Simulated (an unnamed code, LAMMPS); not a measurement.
**What do other settings change for glassy 77Na2O-23TiO2 (mol %) (66 atoms)?**

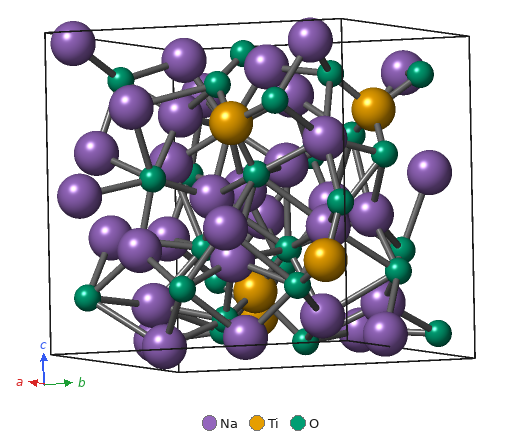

The cell (sodium purple, titanium orange, oxygen teal).

Density of this cell: 2.97 g/cm³. The cell holds 66 atoms: 34 Na, 5 Ti and 27 O. Its edges and angles: a = 9.332 Å, b = 9.332 Å, c = 9.332 Å, α = 90.0°, β = 90.0°, γ = 90.0°. 66 atoms (34 Na, 5 Ti, 27 O) placed at random at 3.15 g/cm³, melted at 4000 K for 10 ps at fixed volume with the Morse and Coulomb pair potential with partial charges (Pedone, Malavasi, Menziani, Cormack and Segre, J. Phys. Chem. B 110, 11780 (2006)). Quenched from 4000 K to 300 K at 10 K/ps and fixed volume, held 10 ps at zero pressure.

Geometry: as built.

Reference run: Kohn-Sham DFT, PBE, PAW (set soft_2), plane waves (unnamed code), cutoff 420 eV, Γ point, gaussian smearing of 0.025 eV.

```
r.m.s. force component                           : 0.9707 eV/Å
pressure                                         : 8.92 GPa
gap (highest filled to lowest empty level) : 1.969 eV
SCF cycles                                       : 11
time                                             : 11 s on 4 threads of Arm Neoverse V2, shared host
```

**Question.** The same geometry is run again with each of these changes. How far do the results move, and how long does each run take?
- support functions low
- charge +1 (spin polarised)
- functional r2SCAN (500 eV)
- functional RPBE
- functional HSE06
- cutoff 250 eV

Each row is set against the plane-wave reference (Kohn-Sham DFT, PBE, PAW (set soft_2), plane waves; r.m.s. force component 0.971 eV/Å). Energies are set beside the reference only for runs with its functional, potentials and electron count. The program adds a Pulay correction for the finite basis to its stress, so pressure follows the cutoff otherwise than in a code without one. Times are for 4 threads of Arm Neoverse V2, shared host. The reference's time includes ELF and grids, which some other runs skip.

```csv
run,"Δ force, r.m.s. (meV/Å)",share of r.m.s. force (%),Δ energy (meV/atom),Δ pressure (GPa),Δ gap (eV),cycles,time,host memory (GiB)
reference,-,-,-,-,-,11,11 s,1.1
support functions low,1.24,0.128,-3.40,-0.0057,0.0014,12,2 min,2.6
charge +1 (spin polarised),137,14.1,-,-,-,32,35 s,1.7
functional r2SCAN (500 eV),43.6,4.49,-,-3.27,0.549,11,30 s,2.3
functional RPBE,49.5,5.10,-,3.43,0.149,12,9.9 s,1.1
functional HSE06,121,12.4,-,-3.39,1.46,22,2.4 min,2.2
cutoff 250 eV,158,16.3,1120,-0.125,-0.0853,12,6.2 s,0.65
```

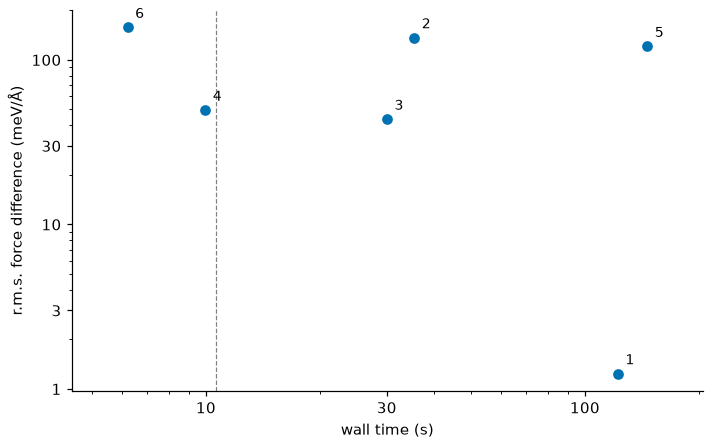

Force difference from the reference against wall time; the dashed line marks the reference's time. Points: 1 support functions low; 2 charge +1 (spin polarised); 3 functional r2SCAN (500 eV); 4 functional RPBE; 5 functional HSE06; 6 cutoff 250 eV.

Among the changes of functional, dispersion, potentials or spin set against this reference, functional HSE06 moves the forces most, by 121 meV/Å r.m.s. (12 %). Among numerical settings the force difference runs from 1.2 meV/Å (support functions low) to 158 meV/Å (cutoff 250 eV). At 66 atoms the run with support functions low takes roughly 12 times the time of plane waves (whose run also made extra analyses, so the like-for-like ratio is larger), in 12 SCF cycles against 11. Differences between support functions and plane waves include what basis error the plane-wave run still has. The gap changes by +1.46 eV with HSE06. 

[Logs are printed without paths, hosts, clocks, repeated set-up lines and the standing remarks that a program may print on its own settings, such as how far it seeks lower states.]

[Hosts, paths, dates, database ids (printed as entryN), source tags and the programs' standing remarks are cut or masked in the printed files.]
